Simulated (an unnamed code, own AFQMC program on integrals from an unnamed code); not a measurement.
# ZrSi (singlet): AFQMC on the coupled-cluster ladder, def2-TZVP

Aim: compute ZrSi (singlet) with auxiliary-field quantum Monte Carlo on the same integrals as coupled cluster, and set the energies side by side.

The runs use the unnamed code, Gaussian basis, and an in-house AFQMC program on its integrals; all values are calculated; def2-TZVP, frozen cores.

The runs, in order: CCSD(T) on RHF; CCSDT(Q) on RHF; PBE (unrestricted); r2SCAN (unrestricted); PBE0 (unrestricted); B3LYP (unrestricted); wB97M-V (unrestricted); B2PLYP (unrestricted); Phaseless AFQMC, CISD trial on RHF; Phaseless AFQMC, single-determinant trial on RHF; Free-projection AFQMC, CISD trial on RHF; UHF; CCSD(T) on UHF; CCSDT(Q) on UHF; Phaseless AFQMC, CISD trial on UHF; Phaseless AFQMC, single-determinant trial on UHF; Free-projection AFQMC, CISD trial on UHF.

10 further runs of the same task are left out: 2 that didn't finish, 8 set aside as unsound or not needed.

**1. What is computed**

The geometry is a PBE0/def2-TZVP stationary point (not a proven minimum) of the parent state, kept for this charge and spin. No spin-orbit coupling is included. Elements past krypton take def2 core potentials.

2 atoms, charge 0, spin multiplicity 1.

Atoms are counted from 1 here; the program's logs count them from 0.

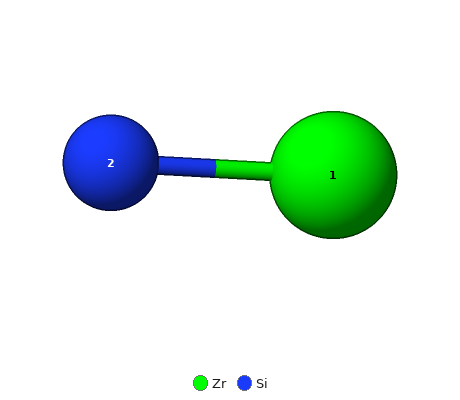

The structure; zirconium green, silicon blue; atoms are numbered from 1 in the order of the file.

**2. CCSD(T) on RHF**

File in.yaml:

```yaml
crystal:
  periodic: [false, false, false]
  atoms:
    - {symbol: Zr, position_ang: [0.000000, 0.000000, 0.000000]}
    - {symbol: Si, position_ang: [0.000000, 0.000000, 2.390400]}
basis:
  gaussian: {orbitals: def2-TZVP}
magnetization: {spin_polarized: false}
correlation: {method: ccsd_t, electrons: outside_noble_gas, hamiltonian_folder: ham}
```

Launch:

```bash
$ dft run in.yaml --threads 1 --pin off --events-out ev --progress --plain --max-ram 24576MiB --backend cuda --devices 0, --max-vram 18GiB
```

Standard output, shortened:

```text
Functional definition: HF
  name "HF"
  cite "Fock, Z. Phys. 61, 126 (1930) doi:10.1007/BF01340294"
  parent pbe
[...]
584 factors; integrals over basis functions are off by at most 1.1e-3 eV
[...]
mean field -9122.90852770 eV, -335.2607046633 hartree, gradient 3.8e-6 eV, S^2 0.000000; 23 other end points of the search recorded, 0 dependent functions left out; unrestricted orbitals would lower it
[...]
determinant -9122.90852770 eV, -335.2607046633 hartree, with singles and doubles -9129.24607298 eV, -335.4936051567 hartree
determinant -9122.63887759 eV, -335.2507952047 hartree, with singles and doubles -9128.30393985 eV, -335.4589824030 hartree
determinant -9121.30966632 eV, -335.2019475916 hartree, with singles and doubles -9127.63020797 eV, -335.4342232130 hartree
determinant -9121.19637072 eV, -335.1977840549 hartree, with singles and doubles -9126.61049772 eV, -335.3967495525 hartree
determinant -9120.25700281 eV, -335.1632629209 hartree, with singles and doubles -9125.99344200 eV, -335.3740731730 hartree
determinant -9119.51079176 eV, -335.1358401709 hartree, with singles and doubles -9124.96530300 eV, -335.3362897615 hartree
determinant -9119.36257157 eV, -335.1303931794 hartree, with singles and doubles -9124.59430720 eV, -335.3226559173 hartree
determinant -9118.42680554 eV, -335.0960044119 hartree, with singles and doubles -9123.56606196 eV, -335.2848686017 hartree
unrestricted determinant -9124.86860721 eV, -335.3327362567 hartree, S^2 2.5125
9 core orbitals not correlated: weight in the atoms' cores, before any rotation towards them, 0.998 or more for the frozen orbitals, at most 0.001 for the correlated occupied ones
reference -9122.90852770 eV, -335.2607046633 hartree; 4, 4 occupied and 64, 64 virtual orbitals, 584 factors
second order -6.41541969 eV of doubles, -0.00000000 eV of singles
cycle   1  -6.24840249 eV  change   -9.1e-2 eV  update   2.6e-2
[...]
cycle  14  -6.27478532 eV  change    4.2e-6 eV  update   2.5e-6
perturbative correction -0.66321592 eV, -0.0243727356 hartree
WARN: the results are in doubt because among natural orbitals full CI differs from the method by -0.085 eV
Total energy: -9129.84652893 eV, -335.5156715060 hartree
In doubt: among natural orbitals full CI differs from the method by -0.085 eV
```

It took 16 s on 1 × NVIDIA H100 80GB HBM3 with 1 thread of AMD EPYC 7R13 (Zen 3), shared host; peak host memory 1.6 GiB.

From the report: correlation -6.9380 eV; T1 0.046; largest double amplitude 0.17. Mind the lines of doubt at the end of the log.

This run also writes the integrals to the folder ham.

**3. CCSDT(Q) on RHF**

Changes to in.yaml since step 2:

```diff
@@ -8,2 +8,2 @@
 magnetization: {spin_polarized: false}
-correlation: {method: ccsd_t, electrons: outside_noble_gas, hamiltonian_folder: ham}
+correlation: {method: ccsdt_q, electrons: outside_noble_gas}
```

The command is unchanged.

Standard output, shortened:

```text
Functional definition: HF
  name "HF"
  cite "Fock, Z. Phys. 61, 126 (1930) doi:10.1007/BF01340294"
  parent pbe
[...]
1030 factors; integrals over basis functions are off by at most 1.8e-7 eV
[...]
mean field -9122.90853242 eV, -335.2607048370 hartree, gradient 1.8e-6 eV, S^2 0.000000; 22 other end points of the search recorded, 0 dependent functions left out; unrestricted orbitals would lower it
[...]
determinant -9122.90853242 eV, -335.2607048370 hartree, with singles and doubles -9129.24533710 eV, -335.4935781136 hartree
determinant -9122.63888195 eV, -335.2507953649 hartree, with singles and doubles -9128.30350028 eV, -335.4589662488 hartree
determinant -9121.30967234 eV, -335.2019478127 hartree, with singles and doubles -9127.62915653 eV, -335.4341845732 hartree
determinant -9121.19637606 eV, -335.1977842512 hartree, with singles and doubles -9126.60972389 eV, -335.3967211149 hartree
determinant -9120.25700899 eV, -335.1632631482 hartree, with singles and doubles -9125.99230270 eV, -335.3740313044 hartree
determinant -9119.51079579 eV, -335.1358403189 hartree, with singles and doubles -9124.96509120 eV, -335.3362819782 hartree
determinant -9118.42680637 eV, -335.0960044425 hartree, with singles and doubles -9123.56565400 eV, -335.2848536097 hartree
[...]
unrestricted determinant -9124.86861057 eV, -335.3327363803 hartree, S^2 2.5125
9 core orbitals not correlated: weight in the atoms' cores, before any rotation towards them, 0.998 or more for the frozen orbitals, at most 0.001 for the correlated occupied ones
reference -9122.90853242 eV, -335.2607048370 hartree; 4, 4 occupied and 64, 64 virtual orbitals, 1030 factors
second order -6.41543282 eV of doubles, -0.00000000 eV of singles
cycle   1  -5.62036045 eV  change    8.0e-1 eV  update   2.3e-1
[...]
cycle  26  -6.95226755 eV  change    9.9e-7 eV  update   9.9e-7
perturbative correction -0.14242915 eV, -0.0052341749 hartree
Total energy: -9130.00322913 eV, -335.5214301319 hartree
```

Wall time 32 s (1 × NVIDIA H100 80GB HBM3 with 1 thread of AMD EPYC 7R13 (Zen 3), shared host); peak host memory 1.6 GiB.

From the report: correlation -7.0947 eV; T1 0.043; largest double amplitude 0.24.

**4. PBE (unrestricted)**

File in.yaml:

```yaml
crystal:
  periodic: [false, false, false]
  atoms:
    - {symbol: Zr, position_ang: [0.000000, 0.000000, 0.000000]}
    - {symbol: Si, position_ang: [0.000000, 0.000000, 2.390400]}
basis:
  gaussian: {orbitals: def2-TZVP}
magnetization: {spin_polarized: true, initial_magnetization: 0}
hamiltonian: {xc: {name: PBE}}
output: {orbitals: {seedname: orbitals}}
```

Launch:

```bash
$ dft run in.yaml --threads 1 --pin off --events-out ev --progress --plain --max-ram 8192MiB --backend cpu
```

Standard output, shortened:

```text
Functional definition: PBE
  name "PBE"
  cite "Perdew, Burke & Ernzerhof, Phys. Rev. Lett. 77, 3865 (1996) doi:10.1103/PhysRevLett.77.3865"
  parent pbe
[...]
573 factors; their error is unknown
[...]
mean field -9149.65057735 eV, -336.2434568615 hartree, gradient 8.4e-6 eV, S^2 0.666427; 27 other end points of the search recorded, 0 dependent functions left out
reference -9149.65060921 eV, -336.2434580325 hartree; 13, 13 occupied and 64, 64 virtual orbitals, 573 factors
Total energy: -9149.65060921 eV, -336.2434580325 hartree
```

Run time: 51 s. Hardware: 1 thread of AMD EPYC 7R13 (Zen 3), shared host; peak memory 1.6 GiB.

From the report: ⟨S²⟩ of the determinant 0.666 (pure singlet: 0.00). The determinant is far from a pure spin state, so its energy mixes those of several spin states (harmless only where they are near-degenerate, as at dissociation).

**5. r2SCAN (unrestricted)**

Changes to in.yaml since step 4:

```diff
@@ -8,3 +8,2 @@
 magnetization: {spin_polarized: true, initial_magnetization: 0}
-hamiltonian: {xc: {name: PBE}}
-output: {orbitals: {seedname: orbitals}}
+hamiltonian: {xc: {name: r2SCAN}}
```

The command is unchanged.

Standard output, shortened:

```text
Functional definition: r2SCAN
  name "r2SCAN"
  cite "Furness, Kaplan, Ning, Perdew & Sun, J. Phys. Chem. Lett. 11, 8208 (2020) doi:10.1021/acs.jpclett.0c02405"
  cite "Furness, Kaplan, Ning, Perdew & Sun, J. Phys. Chem. Lett. 11, 9248 (2020) doi:10.1021/acs.jpclett.0c03077"
  parent r2scan
[...]
573 factors; their error is unknown
[...]
mean field -9152.85700005 eV, -336.3612907226 hartree, gradient 2.2e-6 eV, S^2 1.101344; 33 other end points of the search recorded, 0 dependent functions left out
reference -9152.85702376 eV, -336.3612915938 hartree; 13, 13 occupied and 64, 64 virtual orbitals, 573 factors
Total energy: -9152.85702376 eV, -336.3612915938 hartree
```

Run time: 3.8 min. Hardware: 1 thread of AMD EPYC 7R13 (Zen 3), shared host; peak memory 1.6 GiB.

From the report: ⟨S²⟩ of the determinant 1.101 (pure singlet: 0.00). The determinant is far from a pure spin state, so its energy mixes those of several spin states (harmless only where they are near-degenerate, as at dissociation).

**6. PBE0 (unrestricted)**

Changes to in.yaml since step 5:

```diff
@@ -8,2 +8,3 @@
 magnetization: {spin_polarized: true, initial_magnetization: 0}
-hamiltonian: {xc: {name: r2SCAN}}
+hamiltonian: {xc: {name: PBE0}}
+output: {orbitals: {seedname: orbitals}}
```

Same command.

Standard output, shortened:

```text
Functional definition: PBE0
  name "PBE0"
  cite "Adamo & Barone, J. Chem. Phys. 110, 6158 (1999) doi:10.1063/1.478522"
  cite "Perdew, Burke & Ernzerhof, Phys. Rev. Lett. 77, 3865 (1996) doi:10.1103/PhysRevLett.77.3865"
  parent pbe
[...]
667 factors; their error is unknown
[...]
mean field -9149.31383554 eV, -336.2310818285 hartree, gradient 6.3e-6 eV, S^2 0.966699; 19 other end points of the search recorded, 0 dependent functions left out
reference -9149.31386026 eV, -336.2310827371 hartree; 13, 13 occupied and 64, 64 virtual orbitals, 667 factors
Total energy: -9149.31386026 eV, -336.2310827371 hartree
```

Wall time 51 s (1 thread of AMD EPYC 7R13 (Zen 3), shared host); peak memory 1.6 GiB.

From the report: ⟨S²⟩ of the determinant 0.967 (pure singlet: 0.00). The determinant is far from a pure spin state, so its energy mixes those of several spin states (harmless only where they are near-degenerate, as at dissociation).

**7. B3LYP (unrestricted)**

Changes to in.yaml since step 6:

```diff
@@ -8,3 +8,2 @@
 magnetization: {spin_polarized: true, initial_magnetization: 0}
-hamiltonian: {xc: {name: PBE0}}
-output: {orbitals: {seedname: orbitals}}
+hamiltonian: {xc: {name: B3LYP}}
```

The command is unchanged.

Standard output, shortened:

```text
Functional definition: B3LYP
  name "B3LYP"
  cite "Stephens, Devlin, Chabalowski & Frisch, J. Phys. Chem. 98, 11623 (1994) doi:10.1021/j100096a001"
  cite "Becke, Phys. Rev. A 38, 3098 (1988) doi:10.1103/PhysRevA.38.3098"
  cite "Lee, Yang & Parr, Phys. Rev. B 37, 785 (1988) doi:10.1103/PhysRevB.37.785"
  cite "Vosko, Wilk & Nusair, Can. J. Phys. 58, 1200 (1980) doi:10.1139/p80-159"
[...]
616 factors; their error is unknown
[...]
mean field -9153.99524153 eV, -336.4031203255 hartree, gradient 7.0e-6 eV, S^2 0.693926; 18 other end points of the search recorded, 0 dependent functions left out
reference -9153.99541477 eV, -336.4031266919 hartree; 13, 13 occupied and 64, 64 virtual orbitals, 616 factors
Total energy: -9153.99541477 eV, -336.4031266919 hartree
```

Wall time 43 s (1 thread of AMD EPYC 7R13 (Zen 3), shared host); peak memory 1.6 GiB.

From the report: ⟨S²⟩ of the determinant 0.694 (pure singlet: 0.00). The determinant is far from a pure spin state, so its energy mixes those of several spin states (harmless only where they are near-degenerate, as at dissociation).

**8. wB97M-V (unrestricted)**

Changes to in.yaml since step 7:

```diff
@@ -8,2 +8,3 @@
 magnetization: {spin_polarized: true, initial_magnetization: 0}
-hamiltonian: {xc: {name: B3LYP}}
+hamiltonian: {xc: {name: wB97M-V}}
+output: {orbitals: {seedname: orbitals}}
```

Launched as before.

Standard output, shortened:

```text
Functional definition: wB97M-V
  name "wB97M-V"
  cite "Mardirossian & Head-Gordon, J. Chem. Phys. 144, 214110 (2016) doi:10.1063/1.4952647"
  cite "Becke, J. Chem. Phys. 107, 8554 (1997) doi:10.1063/1.475007"
  cite "Vydrov & Van Voorhis, J. Chem. Phys. 133, 244103 (2010) doi:10.1063/1.3521275"
  # Of w^i u^j: cxij and so on, Table III.
[...]
  gx(w, u) = 1 - cx + cx01*u + cx10*w
  gss(w, u) = css00 + css04*u^4 + css10*w + css20*w^2 + css43*w^4*u^3
  gos(w, u) = cos00 + cos10*w + (cos20 + cos21*u)*w^2 + (cos60 + cos61*u)*w^6
[...]
      + integral(e_c_pw_mod_opposite_spin*gos(b97_w_opposite, b97_u_opposite)) + vv10(b, c)
604 factors; their error is unknown
148 factors; integrals over basis functions are off by at most 1.1e-4 eV
[...]
mean field -9149.79674682 eV, -336.2488284906 hartree, gradient 4.0e-6 eV, S^2 0.571013; 11 other end points of the search recorded, 0 dependent functions left out
reference -9149.79678272 eV, -336.2488298100 hartree; 13, 13 occupied and 64, 64 virtual orbitals, 604 factors
Total energy: -9149.79678272 eV, -336.2488298100 hartree
```

Wall time 2.4 min (1 thread of AMD EPYC 7R13 (Zen 3), shared host); peak memory 1.6 GiB.

From the report: ⟨S²⟩ of the determinant 0.571 (pure singlet: 0.00). The determinant is far from a pure spin state, so its energy mixes those of several spin states (harmless only where they are near-degenerate, as at dissociation).

**9. B2PLYP (unrestricted)**

Changes to in.yaml since step 8:

```diff
@@ -8,3 +8,3 @@
 magnetization: {spin_polarized: true, initial_magnetization: 0}
-hamiltonian: {xc: {name: wB97M-V}}
-output: {orbitals: {seedname: orbitals}}
+hamiltonian: {xc: {name: B2PLYP}}
+correlation: {electrons: outside_noble_gas}
```

The command is unchanged.

Standard output, shortened:

```text
Functional definition: B2PLYP
  name "B2PLYP"
  cite "Grimme, J. Chem. Phys. 124, 034108 (2006) doi:10.1063/1.2148954"
  cite "Becke, Phys. Rev. A 38, 3098 (1988) doi:10.1103/PhysRevA.38.3098"
  cite "Lee, Yang & Parr, Phys. Rev. B 37, 785 (1988) doi:10.1103/PhysRevB.37.785"
[...]
584 factors; integrals over basis functions are off by at most 1.1e-3 eV
[...]
mean field -9143.61139500 eV, -336.0215210040 hartree, gradient 4.5e-8 eV, S^2 1.783520; 22 other end points of the search recorded, 0 dependent functions left out
9 core orbitals not correlated: weight in the atoms' cores, before any rotation towards them, 0.998 or more for the frozen orbitals, at most 0.001 for the correlated occupied ones
reference -9143.61150406 eV, -336.0215250116 hartree; 4, 4 occupied and 64, 64 virtual orbitals, 584 factors
second order -5.47344579 eV of doubles, -0.00000000 eV of singles
Total energy: -9145.08933442 eV, -336.0758342757 hartree
```

Run time: 72 s. Hardware: 1 thread of AMD EPYC 7R13 (Zen 3), shared host; peak memory 1.6 GiB.

From the report: ⟨S²⟩ of the determinant 1.784 (pure singlet: 0.00). The determinant is far from a pure spin state, so its energy mixes those of several spin states (harmless only where they are near-degenerate, as at dissociation).

**10. Phaseless AFQMC, CISD trial on RHF**

It reads the integrals that the CCSD(T) run on this determinant wrote.

Launch:

```bash
$ afqmc ham --method phaseless --trial cisd --walkers 4000 --populations 20 --least-time 60 --time-step 0.005 --steps-per-block 50 --equilibration-blocks 40 --max-blocks 4000 --target-error 0.00017 --factor-cut 1e-05 --seed 5143 --release-times 0.24,0.5,1,1.5 --release-step 0.02 --release-every 3 --taylor-order 6
```

Standard output:

```text
orbitals 68  electrons 4 4  factors 519 of 584
reference energy -335.26070466 Eh
CCSD correlation -0.23059418 Eh in 16 cycles, weight of the determinant in the CISD state 0.7719
energy of the start -335.491300 Eh
 block  time / (1/Eh)  mean weight  energy / Eh
     1     0.250  0.9998  -335.487855
     2     0.500  1.0001  -335.489265
     3     0.750  1.0000  -335.492134
     4     1.000  0.9999  -335.495043
     5     1.250  1.0001  -335.498443
     6     1.500  1.0000  -335.501727
     7     1.750  1.0000  -335.503205
     8     2.000  1.0000  -335.507462
     9     2.250  1.0000  -335.509675
    10     2.500  0.9999  -335.508308
    13     3.250  1.0000  -335.511805
    19     4.750  0.9997  -335.514482
    25     6.250  0.9998  -335.514579
    31     7.750  1.0000  -335.516859
    37     9.250  0.9999  -335.515681
    43    10.750  1.0001  -335.517013
    49    12.250  0.9997  -335.516217
    55    13.750  0.9996  -335.512699
    61    15.250  1.0002  -335.516703
    67    16.750  0.9999  -335.510739
    73    18.250  0.9996  -335.513913
    79    19.750  1.0000  -335.512887
    85    21.250  1.0004  -335.514433
    91    22.750  1.0001  -335.513538
    97    24.250  1.0001  -335.510111
   103    25.750  1.0002  -335.512307
   109    27.250  1.0001  -335.510915
   115    28.750  1.0001  -335.513893
   121    30.250  0.9997  -335.514491
   127    31.750  1.0002  -335.514628
   133    33.250  0.9997  -335.513232
   139    34.750  1.0002  -335.512485
   145    36.250  1.0003  -335.514268
   151    37.750  1.0003  -335.513177
   157    39.250  1.0000  -335.512060
   163    40.750  1.0001  -335.512412
   169    42.250  1.0001  -335.516218
   175    43.750  0.9995  -335.511646
   181    45.250  0.9998  -335.512829
   187    46.750  0.9999  -335.514775
   193    48.250  0.9997  -335.513528
   199    49.750  1.0003  -335.511233
   205    51.250  0.9998  -335.511288
   211    52.750  1.0003  -335.511708
   217    54.250  1.0001  -335.513869
   223    55.750  0.9992  -335.510701
   229    57.250  1.0002  -335.509839
   235    58.750  0.9987  -335.511322
   241    60.250  0.9998  -335.511336
   247    61.750  0.9999  -335.511243
   253    63.250  1.0001  -335.512780
   259    64.750  1.0002  -335.511363
   265    66.250  1.0004  -335.511130
error from the spread of 20 populations
released: time / (1/Eh)  energy / Eh  error  mean overlap
  0.24  -335.514149  0.000321  0.9998
  0.50  -335.515080  0.000331  0.9993
  1.00  -335.516697  0.000250  1.0000
  1.50  -335.517734  0.000235  1.0048
energy -335.512870 +/- 0.000322 Eh
```

Energy -9129.7703 ± 0.0088 eV. Caveats: constraint bias not in the error; error above the target; large difference.

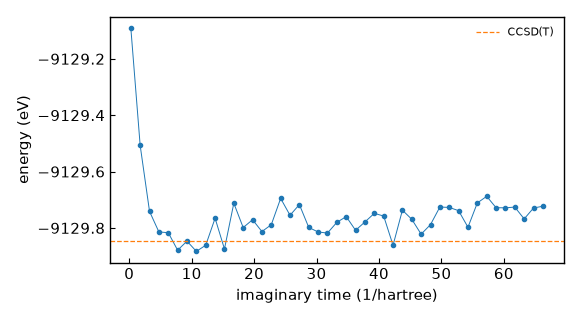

Block energies along the walk.

**11. Phaseless AFQMC, single-determinant trial on RHF**

It reads the integrals that the CCSD(T) run on this determinant wrote.

Launch:

```bash
$ afqmc ham --method phaseless --trial hf --walkers 4000 --populations 20 --least-time 40 --time-step 0.005 --steps-per-block 20 --equilibration-blocks 160 --max-blocks 4000 --target-error 0.0008500000000000001 --factor-cut 1e-05 --seed 8046 --taylor-order 6
```

Standard output:

```text
orbitals 68  electrons 4 4  factors 519 of 584
reference energy -335.26070466 Eh
CCSD correlation -0.23059418 Eh in 16 cycles, weight of the determinant in the CISD state 0.7719
energy of the start -335.260705 Eh
 block  time / (1/Eh)  mean weight  energy / Eh
     1     0.100  1.0007  -335.289317
     2     0.200  1.0007  -335.313222
     3     0.300  1.0009  -335.333674
     4     0.400  1.0007  -335.351863
     5     0.500  1.0010  -335.368518
     6     0.600  1.0009  -335.380717
     7     0.700  1.0008  -335.391360
     8     0.800  1.0007  -335.400755
     9     0.900  1.0007  -335.410764
    10     1.000  1.0005  -335.420782
    19     1.900  1.0004  -335.467011
    28     2.800  0.9999  -335.495377
    37     3.700  0.9998  -335.505135
    46     4.600  1.0002  -335.505939
    55     5.500  0.9999  -335.507536
    64     6.400  0.9998  -335.508921
    73     7.300  1.0002  -335.512699
    82     8.200  0.9999  -335.521141
    91     9.100  1.0001  -335.517048
   100    10.000  1.0000  -335.505285
   109    10.900  0.9999  -335.502445
   118    11.800  1.0002  -335.512849
   127    12.700  1.0000  -335.505651
   136    13.600  1.0001  -335.512286
   145    14.500  0.9999  -335.509275
   154    15.400  1.0003  -335.506178
   163    16.300  0.9996  -335.510020
   172    17.200  0.9998  -335.506410
   181    18.100  0.9998  -335.502802
   190    19.000  1.0001  -335.503421
   199    19.900  0.9999  -335.504745
   208    20.800  1.0001  -335.496610
   217    21.700  0.9999  -335.507700
   226    22.600  1.0000  -335.505231
   235    23.500  1.0001  -335.498461
   244    24.400  1.0000  -335.512239
   253    25.300  1.0000  -335.506061
   262    26.200  1.0000  -335.503045
   271    27.100  1.0002  -335.503098
   280    28.000  1.0004  -335.506509
   289    28.900  1.0000  -335.510441
   298    29.800  1.0000  -335.511102
   307    30.700  1.0000  -335.505535
   316    31.600  1.0001  -335.503072
   325    32.500  0.9997  -335.495389
   334    33.400  1.0000  -335.512955
   343    34.300  0.9997  -335.498108
   352    35.200  1.0001  -335.505865
   361    36.100  1.0001  -335.499655
error from the spread of 20 populations
energy -335.504896 +/- 0.001951 Eh
```

Energy -9129.5533 ± 0.0531 eV. Caveats: constraint bias not in the error; error above the target; large difference.

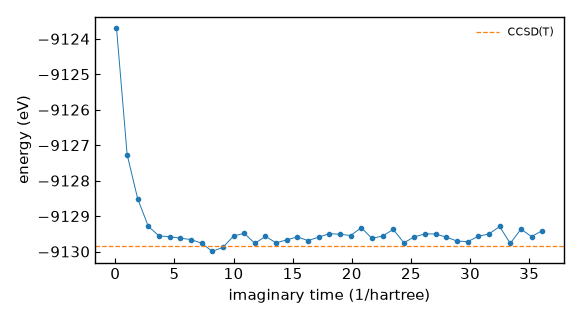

Block energies along the walk.

[end of part 1 of 2]
